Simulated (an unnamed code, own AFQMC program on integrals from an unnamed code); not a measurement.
**GeO (singlet): AFQMC on the coupled-cluster ladder at distance Ge1–O2 = 2.536 Å, cc-pVDZ**

Aim: compute GeO (singlet) with auxiliary-field quantum Monte Carlo on the same integrals as coupled cluster, and set the energies side by side.

Program: unnamed code, Gaussian basis, and an in-house AFQMC program on its integrals; all values are calculated. Level of theory: cc-pVDZ, frozen cores. These are calculated values, not measurements.

To be run: PBE (unrestricted); r2SCAN (unrestricted); PBE0 (unrestricted); B3LYP (unrestricted); wB97M-V (unrestricted); B2PLYP (unrestricted); CCSD(T) on RHF; CCSDT(Q) on RHF; Phaseless AFQMC, single-determinant trial on RHF; Phaseless AFQMC, CISD trial on RHF; Free-projection AFQMC, first-order trial on RHF; UHF; CCSD(T) on UHF; CCSDT(Q) on UHF; Phaseless AFQMC, CISD trial on UHF; Phaseless AFQMC, single-determinant trial on UHF; Phaseless AFQMC, CISD trial on UHF; Free-projection AFQMC, first-order trial on UHF.

3 further runs of the same task are left out: 3 that didn't finish.

### Step 1. The geometry

The geometry derives from a PBE0/def2-TZVP stationary point (not a proven minimum). One bond is set to the value named and the two fragments are kept rigid. No spin-orbit coupling is included. The filled d shell of Ge may be among the frozen orbitals whatever the setting's name suggests; the logs give the count.

2 atoms, charge 0, spin multiplicity 1.

Atoms are counted from 1 here; the program's logs count them from 0.

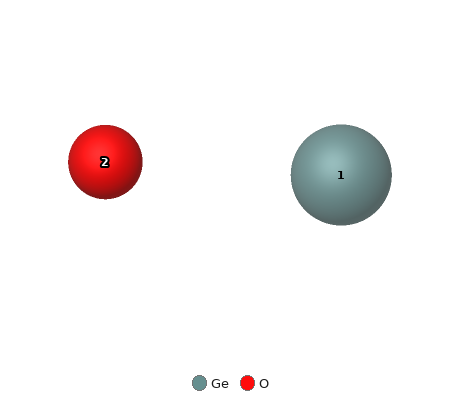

The structure; germanium teal, oxygen red; atoms are numbered from 1 in the order of the file.

Coordinates:

| atom | x (Å) | y (Å) | z (Å) |
| --- | --- | --- | --- |
| Ge1 | 0.00000 | 0.00000 | 0.00000 |
| O2 | 0.00000 | 0.00000 | 2.53600 |

### Step 2. PBE (unrestricted)

in.yaml reads:

```yaml
crystal:
  periodic: [false, false, false]
  atoms:
    - {symbol: Ge, position_ang: [0.000000, 0.000000, 0.000000]}
    - {symbol: O, position_ang: [0.000000, 0.000000, 2.536000]}
basis:
  gaussian: {orbitals: cc-pVDZ}
magnetization: {spin_polarized: true, initial_magnetization: 0}
hamiltonian: {xc: {name: PBE}}
output: {orbitals: {seedname: orbitals}}
```

Started as:

```sh
dft run in.yaml --threads 1 --pin off --events-out ev --progress --plain --max-ram 1382MiB
```

The log of the run (excerpt; [...] marks lines left out):

```text
Functional definition: PBE
  name "PBE"
  cite "Perdew, Burke & Ernzerhof, Phys. Rev. Lett. 77, 3865 (1996) doi:10.1103/PhysRevLett.77.3865"
  parent pbe
[...]
458 factors; integrals over basis functions are off by at most 7.7e-4 eV
[...]
mean field -58549.59026542 eV, -2151.6577559167 hartree, gradient 2.1e-5 eV, S^2 0.891589; 12 other end points of the search recorded, 0 dependent functions left out
reference -58549.59028983 eV, -2151.6577568135 hartree; 20, 20 occupied and 21, 21 virtual orbitals, 458 factors
Total energy: -58549.59028983 eV, -2151.6577568135 hartree
```

It took 2.4 s on 1 thread of AMD EPYC 9R45 (Zen 5), shared host.

From the report: ⟨S²⟩ of the determinant 0.892 (pure singlet: 0.00). The determinant is far from a pure spin state, so its energy mixes those of several spin states (harmless only where they are near-degenerate, as at dissociation).

### Step 3. r2SCAN (unrestricted)

in.yaml: that of step 2 with these lines changed.

```diff
@@ -8,3 +8,2 @@
 magnetization: {spin_polarized: true, initial_magnetization: 0}
-hamiltonian: {xc: {name: PBE}}
-output: {orbitals: {seedname: orbitals}}
+hamiltonian: {xc: {name: r2SCAN}}
```

The command is unchanged.

The log of the run (excerpt; [...] marks lines left out):

```text
Functional definition: r2SCAN
  name "r2SCAN"
  cite "Furness, Kaplan, Ning, Perdew & Sun, J. Phys. Chem. Lett. 11, 8208 (2020) doi:10.1021/acs.jpclett.0c02405"
  cite "Furness, Kaplan, Ning, Perdew & Sun, J. Phys. Chem. Lett. 11, 9248 (2020) doi:10.1021/acs.jpclett.0c03077"
  parent r2scan
[...]
458 factors; integrals over basis functions are off by at most 7.7e-4 eV
[...]
mean field -58558.50471776 eV, -2151.9853559975 hartree, gradient 4.0e-6 eV, S^2 1.151733; 19 other end points of the search recorded, 0 dependent functions left out
reference -58558.50472596 eV, -2151.9853562991 hartree; 20, 20 occupied and 21, 21 virtual orbitals, 458 factors
Total energy: -58558.50472596 eV, -2151.9853562991 hartree
```

Wall time 8.5 s (1 thread of AMD EPYC 9R45 (Zen 5), shared host).

From the report: ⟨S²⟩ of the determinant 1.152 (pure singlet: 0.00). The determinant is far from a pure spin state, so its energy mixes those of several spin states (harmless only where they are near-degenerate, as at dissociation).

### Step 4. PBE0 (unrestricted)

in.yaml: that of step 3 with these lines changed.

```diff
@@ -8,2 +8,3 @@
 magnetization: {spin_polarized: true, initial_magnetization: 0}
-hamiltonian: {xc: {name: r2SCAN}}
+hamiltonian: {xc: {name: PBE0}}
+output: {orbitals: {seedname: orbitals}}
```

Launched as before.

The log of the run (excerpt; [...] marks lines left out):

```text
Functional definition: PBE0
  name "PBE0"
  cite "Adamo & Barone, J. Chem. Phys. 110, 6158 (1999) doi:10.1063/1.478522"
  cite "Perdew, Burke & Ernzerhof, Phys. Rev. Lett. 77, 3865 (1996) doi:10.1103/PhysRevLett.77.3865"
  parent pbe
[...]
458 factors; integrals over basis functions are off by at most 7.7e-4 eV
[...]
mean field -58550.33941900 eV, -2151.6852868028 hartree, gradient 2.9e-5 eV, S^2 1.117155; 10 other end points of the search recorded, 0 dependent functions left out
reference -58550.33943761 eV, -2151.6852874867 hartree; 20, 20 occupied and 21, 21 virtual orbitals, 458 factors
Total energy: -58550.33943761 eV, -2151.6852874867 hartree
```

Run time: 2 s. Hardware: 1 thread of AMD EPYC 9R45 (Zen 5), shared host.

From the report: ⟨S²⟩ of the determinant 1.117 (pure singlet: 0.00). The determinant is far from a pure spin state, so its energy mixes those of several spin states (harmless only where they are near-degenerate, as at dissociation).

### Step 5. B3LYP (unrestricted)

in.yaml: that of step 4 with these lines changed.

```diff
@@ -8,3 +8,2 @@
 magnetization: {spin_polarized: true, initial_magnetization: 0}
-hamiltonian: {xc: {name: PBE0}}
-output: {orbitals: {seedname: orbitals}}
+hamiltonian: {xc: {name: B3LYP}}
```

Same command.

The log of the run (excerpt; [...] marks lines left out):

```text
Functional definition: B3LYP
  name "B3LYP"
  cite "Stephens, Devlin, Chabalowski & Frisch, J. Phys. Chem. 98, 11623 (1994) doi:10.1021/j100096a001"
  cite "Becke, Phys. Rev. A 38, 3098 (1988) doi:10.1103/PhysRevA.38.3098"
  cite "Lee, Yang & Parr, Phys. Rev. B 37, 785 (1988) doi:10.1103/PhysRevB.37.785"
  cite "Vosko, Wilk & Nusair, Can. J. Phys. 58, 1200 (1980) doi:10.1139/p80-159"
[...]
458 factors; integrals over basis functions are off by at most 7.7e-4 eV
[...]
mean field -58561.08443693 eV, -2152.0801589284 hartree, gradient 2.2e-5 eV, S^2 1.066498; 11 other end points of the search recorded, 0 dependent functions left out
reference -58561.08459472 eV, -2152.0801647271 hartree; 20, 20 occupied and 21, 21 virtual orbitals, 458 factors
Total energy: -58561.08459472 eV, -2152.0801647271 hartree
```

It took 2 s on 1 thread of AMD EPYC 9R45 (Zen 5), shared host.

From the report: ⟨S²⟩ of the determinant 1.066 (pure singlet: 0.00). The determinant is far from a pure spin state, so its energy mixes those of several spin states (harmless only where they are near-degenerate, as at dissociation).

### Step 6. wB97M-V (unrestricted)

in.yaml: that of step 5 with these lines changed.

```diff
@@ -8,2 +8,3 @@
 magnetization: {spin_polarized: true, initial_magnetization: 0}
-hamiltonian: {xc: {name: B3LYP}}
+hamiltonian: {xc: {name: wB97M-V}}
+output: {orbitals: {seedname: orbitals}}
```

The command is unchanged.

The log of the run (excerpt; [...] marks lines left out):

```text
Functional definition: wB97M-V
  name "wB97M-V"
  cite "Mardirossian & Head-Gordon, J. Chem. Phys. 144, 214110 (2016) doi:10.1063/1.4952647"
  cite "Becke, J. Chem. Phys. 107, 8554 (1997) doi:10.1063/1.475007"
  cite "Vydrov & Van Voorhis, J. Chem. Phys. 133, 244103 (2010) doi:10.1063/1.3521275"
  # Of w^i u^j: cxij and so on, Table III.
[...]
  gx(w, u) = 1 - cx + cx01*u + cx10*w
[...]
458 factors; integrals over basis functions are off by at most 7.7e-4 eV
107 factors; integrals over basis functions are off by at most 2.4e-5 eV
[...]
mean field -58555.90301673 eV, -2151.8897452480 hartree, gradient 2.4e-5 eV, S^2 1.090802; 11 other end points of the search recorded, 0 dependent functions left out
reference -58555.90304147 eV, -2151.8897461574 hartree; 20, 20 occupied and 21, 21 virtual orbitals, 458 factors
Total energy: -58555.90304147 eV, -2151.8897461574 hartree
```

Wall time 6.5 s (1 thread of AMD EPYC 9R45 (Zen 5), shared host).

From the report: ⟨S²⟩ of the determinant 1.091 (pure singlet: 0.00). The determinant is far from a pure spin state, so its energy mixes those of several spin states (harmless only where they are near-degenerate, as at dissociation).

### Step 7. B2PLYP (unrestricted)

in.yaml: that of step 6 with these lines changed.

```diff
@@ -8,3 +8,3 @@
 magnetization: {spin_polarized: true, initial_magnetization: 0}
-hamiltonian: {xc: {name: wB97M-V}}
-output: {orbitals: {seedname: orbitals}}
+hamiltonian: {xc: {name: B2PLYP}}
+correlation: {electrons: outside_noble_gas}
```

Same command.

The log of the run (excerpt; [...] marks lines left out):

```text
Functional definition: B2PLYP
  name "B2PLYP"
  cite "Grimme, J. Chem. Phys. 124, 034108 (2006) doi:10.1063/1.2148954"
  cite "Becke, Phys. Rev. A 38, 3098 (1988) doi:10.1103/PhysRevA.38.3098"
  cite "Lee, Yang & Parr, Phys. Rev. B 37, 785 (1988) doi:10.1103/PhysRevB.37.785"
[...]
458 factors; integrals over basis functions are off by at most 7.7e-4 eV
[...]
mean field -58544.85495939 eV, -2151.4837366297 hartree, gradient 1.6e-6 eV, S^2 1.322903; 13 other end points of the search recorded, 0 dependent functions left out
15 core orbitals not correlated: weight in the atoms' cores, before any rotation towards them, 1.000 or more for the frozen orbitals, at most 0.000 for the correlated occupied ones
reference -58544.85506257 eV, -2151.4837404215 hartree; 5, 5 occupied and 21, 21 virtual orbitals, 458 factors
second order -6.45213108 eV of doubles, -0.00000000 eV of singles
Total energy: -58546.59713796 eV, -2151.5477605113 hartree
```

It took 3.8 s on 1 thread of AMD EPYC 9R45 (Zen 5), shared host.

From the report: ⟨S²⟩ of the determinant 1.323 (pure singlet: 0.00). The determinant is far from a pure spin state, so its energy mixes those of several spin states (harmless only where they are near-degenerate, as at dissociation).

### Step 8. CCSD(T) on RHF

in.yaml reads:

```yaml
crystal:
  periodic: [false, false, false]
  atoms:
    - {symbol: Ge, position_ang: [0.000000, 0.000000, 0.000000]}
    - {symbol: O, position_ang: [0.000000, 0.000000, 2.536000]}
basis:
  gaussian: {orbitals: cc-pVDZ}
magnetization: {spin_polarized: false}
correlation: {method: ccsd_t, electrons: outside_noble_gas, hamiltonian_folder: ham}
```

Launched as before.

The log of the run (excerpt; [...] marks lines left out):

```text
Functional definition: HF
  name "HF"
  cite "Fock, Z. Phys. 61, 126 (1930) doi:10.1007/BF01340294"
  parent pbe
[...]
458 factors; integrals over basis functions are off by at most 7.7e-4 eV
[...]
mean field -58503.30162714 eV, -2149.9566798352 hartree, gradient 2.8e-6 eV, S^2 0.000000; 16 other end points of the search recorded, 0 dependent functions left out; unrestricted orbitals would lower it
[...]
second order -11.23127021 eV of doubles, -0.00000000 eV of singles
cycle   1  -8.52255749 eV  change   -2.9e-1 eV  update   1.6e-1
[...]
cycle  22  -9.81562918 eV  change    2.0e-6 eV  update   5.6e-7
perturbative correction -1.14285330 eV, -0.0419990841 hartree
WARN: the results are in doubt because among natural orbitals full CI differs from the method by -0.318 eV
Total energy: -58513.16445073 eV, -2150.3191319168 hartree
In doubt: among natural orbitals full CI differs from the method by -0.318 eV
```

It took 3.3 s on 1 thread of AMD EPYC 9R45 (Zen 5), shared host.

From the report: correlation -10.9585 eV; T1 0.088; largest double amplitude 0.42. Mind the lines of doubt at the end of the log.

This run also writes the integrals to the folder ham.

### Step 9. CCSDT(Q) on RHF

in.yaml: that of step 8 with these lines changed.

```diff
@@ -8,2 +8,2 @@
 magnetization: {spin_polarized: false}
-correlation: {method: ccsd_t, electrons: outside_noble_gas, hamiltonian_folder: ham}
+correlation: {method: ccsdt_q, electrons: outside_noble_gas}
```

Launched as before.

The log of the run (excerpt; [...] marks lines left out):

```text
Functional definition: HF
  name "HF"
  cite "Fock, Z. Phys. 61, 126 (1930) doi:10.1007/BF01340294"
  parent pbe
[...]
730 factors; integrals over basis functions are off by at most 1.4e-7 eV
[...]
mean field -58503.30175032 eV, -2149.9566843621 hartree, gradient 3.2e-6 eV, S^2 0.000000; 16 other end points of the search recorded, 0 dependent functions left out; unrestricted orbitals would lower it
[...]
second order -11.23127252 eV of doubles, -0.00000000 eV of singles
cycle   1  -8.52255677 eV  change   -2.9e-1 eV  update   1.8e-1
[...]
cycle  40  -11.04154342 eV  change   -1.2e-7 eV  update   1.5e-7
perturbative correction -0.88834708 eV, -0.0326461531 hartree
WARN: the results are in doubt because among natural orbitals full CI differs from the method by +0.613 eV
Total energy: -58514.13595138 eV, -2150.3548339075 hartree
In doubt: among natural orbitals full CI differs from the method by +0.613 eV
```

Wall time 6 s (1 thread of AMD EPYC 9R45 (Zen 5), shared host).

From the report: correlation -11.9299 eV; T1 0.154; largest double amplitude 0.48. Mind the lines of doubt at the end of the log.

### Step 10. Phaseless AFQMC, single-determinant trial on RHF

It reads the integrals that the CCSD(T) run on this determinant wrote.

Started as:

```sh
afqmc ham --method phaseless --trial hf --walkers 140 --populations 1 --least-time 40 --time-step 0.005 --steps-per-block 20 --equilibration-blocks 160 --max-blocks 600 --target-error 0.00228 --factor-cut 1e-05 --seed 8371 --taylor-order 6
```

The log of the run:

```text
orbitals 26  electrons 5 5  factors 167 of 458
reference energy -2149.91641511 Eh
CCSD correlation -0.36071709 Eh in 21 cycles, weight of the determinant in the CISD state 0.6581
energy of the start -2149.916415 Eh
 block  time / (1/Eh)  mean weight  energy / Eh
     1     0.100  1.0008  -2149.991571
     2     0.200  1.0003  -2150.055025
     3     0.300  1.0029  -2150.091089
     4     0.400  1.0042  -2150.121771
     5     0.500  1.0023  -2150.156750
     6     0.600  1.0007  -2150.171836
     7     0.700  1.0020  -2150.194030
     8     0.800  1.0004  -2150.197924
     9     0.900  1.0014  -2150.217722
    10     1.000  0.9990  -2150.177836
    20     2.000  1.0005  -2150.207986
    39     3.900  1.0008  -2150.293285
    58     5.800  1.0009  -2150.300899
    77     7.700  1.0000  -2150.355486
    96     9.600  0.9983  -2150.267644
   115    11.500  1.0009  -2150.232779
   134    13.400  0.9987  -2150.276823
   153    15.300  0.9988  -2150.268042
   172    17.200  1.0034  -2150.303293
   191    19.100  0.9990  -2150.312101
   210    21.000  1.0005  -2150.363672
   229    22.900  1.0019  -2150.329061
   248    24.800  1.0018  -2150.289663
   267    26.700  0.9991  -2150.260074
   286    28.600  1.0000  -2150.270758
   305    30.500  1.0004  -2150.283572
   324    32.400  0.9999  -2150.256845
   343    34.300  0.9999  -2150.262273
   362    36.200  1.0005  -2150.317384
   381    38.100  1.0001  -2150.318559
   400    40.000  0.9949  -2150.356308
   419    41.900  1.0008  -2150.327743
   438    43.800  0.9974  -2150.310067
   457    45.700  1.0009  -2150.285848
   476    47.600  1.0008  -2150.306597
   495    49.500  1.0023  -2150.327471
   514    51.400  0.9990  -2150.236290
   533    53.300  1.0033  -2150.273233
   552    55.200  0.9997  -2150.270549
   571    57.100  0.9981  -2150.251184
   590    59.000  1.0009  -2150.348661
   609    60.900  1.0034  -2150.535949
   628    62.800  0.9983  -2150.238795
   647    64.700  0.9995  -2150.404819
   666    66.600  1.0028  -2150.238680
   685    68.500  0.9968  -2150.271766
   704    70.400  1.0020  -2150.438190
   723    72.300  1.0005  -2150.292462
   742    74.200  1.0008  -2150.313341
blocks merged  error / Eh  count
     1  0.002333  600
     2  0.003055  300
     4  0.003833  150
     8  0.004297  75
    16  0.004691  37
    32  0.004420  18
    64  0.003711  9
energy -2150.292095 +/- 0.004691 Eh
```

Energy -58512.4288 ± 0.1276 eV. Caveats: constraint bias not in the error; error above the target; large difference.

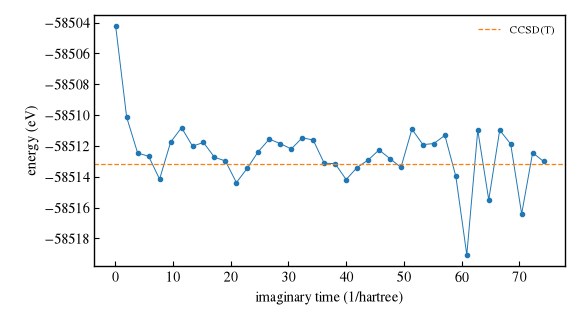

Block energies along the walk.

### Step 11. Phaseless AFQMC, CISD trial on RHF (settings varied)

It reads the integrals that the CCSD(T) run on this determinant wrote.

Started as:

```sh
afqmc ham --method phaseless --trial cisd --walkers 20 --populations 1 --least-time 40 --time-step 0.005 --steps-per-block 5 --equilibration-blocks 240 --max-blocks 1600 --target-error 0.00152 --factor-cut 1e-05 --seed 100 --taylor-order 4
```

The log of the run:

```text
orbitals 26  electrons 5 5  factors 167 of 458
reference energy -2149.91641511 Eh
CCSD correlation -0.36071709 Eh in 21 cycles, weight of the determinant in the CISD state 0.6581
energy of the start -2150.277132 Eh
 block  time / (1/Eh)  mean weight  energy / Eh
     1     0.025  1.0016  -2150.275533
     2     0.050  1.0038  -2150.273637
     3     0.075  0.9986  -2150.272240
     4     0.100  0.9993  -2150.271384
     5     0.125  0.9981  -2150.270914
     6     0.150  0.9989  -2150.273607
     7     0.175  0.9997  -2150.282164
     8     0.200  0.9977  -2150.281630
     9     0.225  1.0018  -2150.284637
    10     0.250  1.0015  -2150.290292
    47     1.175  0.9996  -2150.296261
    93     2.325  0.9936  -2150.314385
   139     3.475  1.0011  -2150.339321
   185     4.625  1.0026  -2150.308004
   231     5.775  1.0004  -2150.268205
   277     6.925  1.0021  -2150.317452
   323     8.075  0.9967  -2150.296856
   369     9.225  0.9997  -2150.296410
   415    10.375  1.0016  -2150.297810
   461    11.525  1.0006  -2150.322768
   507    12.675  1.0014  -2150.292920
   553    13.825  1.0014  -2150.296810
   599    14.975  1.0023  -2150.290068
   645    16.125  0.9933  -2150.283316
   691    17.275  0.9999  -2150.346789
   737    18.425  1.0031  -2150.270956
   783    19.575  0.9977  -2150.288089
   829    20.725  0.9999  -2150.331244
   875    21.875  1.0006  -2150.282711
   921    23.025  1.0029  -2150.301289
   967    24.175  1.0056  -2150.363780
  1013    25.325  0.9992  -2150.298062
  1059    26.475  1.0023  -2150.315171
  1105    27.625  0.9942  -2150.301364
  1151    28.775  0.9970  -2150.324110
  1197    29.925  1.0069  -2150.335849
  1243    31.075  0.9974  -2150.395304
  1289    32.225  0.9968  -2150.282114
  1335    33.375  0.9949  -2150.261134
  1381    34.525  1.0047  -2150.296912
  1427    35.675  1.0027  -2150.379841
  1473    36.825  0.9976  -2150.283094
  1519    37.975  0.9933  -2150.292551
  1565    39.125  1.0000  -2150.253393
  1611    40.275  1.0018  -2150.258811
  1657    41.425  0.9969  -2150.302762
  1703    42.575  0.9982  -2150.278944
  1749    43.725  0.9948  -2150.324642
  1795    44.875  1.0028  -2150.291718
blocks merged  error / Eh  count
     1  0.001508  1600
     2  0.002074  800
     4  0.002709  400
     8  0.003482  200
    16  0.004377  100
    32  0.004883  50
    64  0.005691  25
   128  0.005507  12
energy -2150.315735 +/- 0.005691 Eh
```

Energy -58513.0720 ± 0.1549 eV. The run doesn't count as converged. Caveats: constraint bias not in the error; error above the target; large difference.

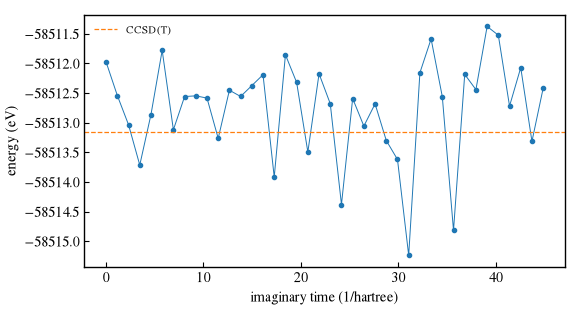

Block energies along the walk.

### Step 12. Free-projection AFQMC, first-order trial on RHF (settings varied)

It reads the integrals that the CCSD(T) run on this determinant wrote.

Started as:

```sh
afqmc ham --method free --trial mp1 --walkers 100 --time-step 0.02 --max-blocks 5 --target-error 0.00152 --factor-cut 1e-05 --seed 2197 --times 0.0,0.5,1.0,2.0,3.0,4.0 --taylor-order 10
```

The log of the run:

```text
orbitals 26  electrons 5 5  factors 167 of 458
reference energy -2149.91641511 Eh
CCSD correlation -0.36071709 Eh in 21 cycles, weight of the determinant in the CISD state 0.6581
repeat  energy at the last time / Eh  error
no energy: too few repeats
```

No energy. The run doesn't count as converged. Caveats: large difference.

### Step 13. UHF

in.yaml reads:

```yaml
crystal:
  periodic: [false, false, false]
  atoms:
    - {symbol: Ge, position_ang: [0.000000, 0.000000, 0.000000]}
    - {symbol: O, position_ang: [0.000000, 0.000000, 2.536000]}
basis:
  gaussian: {orbitals: cc-pVDZ}
magnetization: {spin_polarized: true, initial_magnetization: 0}
hamiltonian: {xc: hf}
output: {orbitals: {seedname: orbitals}}
```

Started as:

```sh
dft run in.yaml --threads 1 --pin off --events-out ev --progress --plain --max-ram 1382MiB
```

The log of the run (excerpt; [...] marks lines left out):

```text
Functional definition: HF
  name "HF"
  cite "Fock, Z. Phys. 61, 126 (1930) doi:10.1007/BF01340294"
  parent pbe
[...]
458 factors; integrals over basis functions are off by at most 7.7e-4 eV
[...]
mean field -58507.03170340 eV, -2150.0937576095 hartree, gradient 2.7e-6 eV, S^2 1.950954; 7 other end points of the search recorded, 0 dependent functions left out
reference -58507.03170340 eV, -2150.0937576095 hartree; 20, 20 occupied and 21, 21 virtual orbitals, 458 factors
Total energy: -58507.03170340 eV, -2150.0937576095 hartree
```

Run time: 1.5 s. Hardware: 1 thread of AMD EPYC 9R45 (Zen 5), shared host.

From the report: ⟨S²⟩ of the determinant 1.951 (pure singlet: 0.00). The determinant is far from a pure spin state, so its energy mixes those of several spin states (harmless only where they are near-degenerate, as at dissociation).

(Continued in part 2 of 2.)
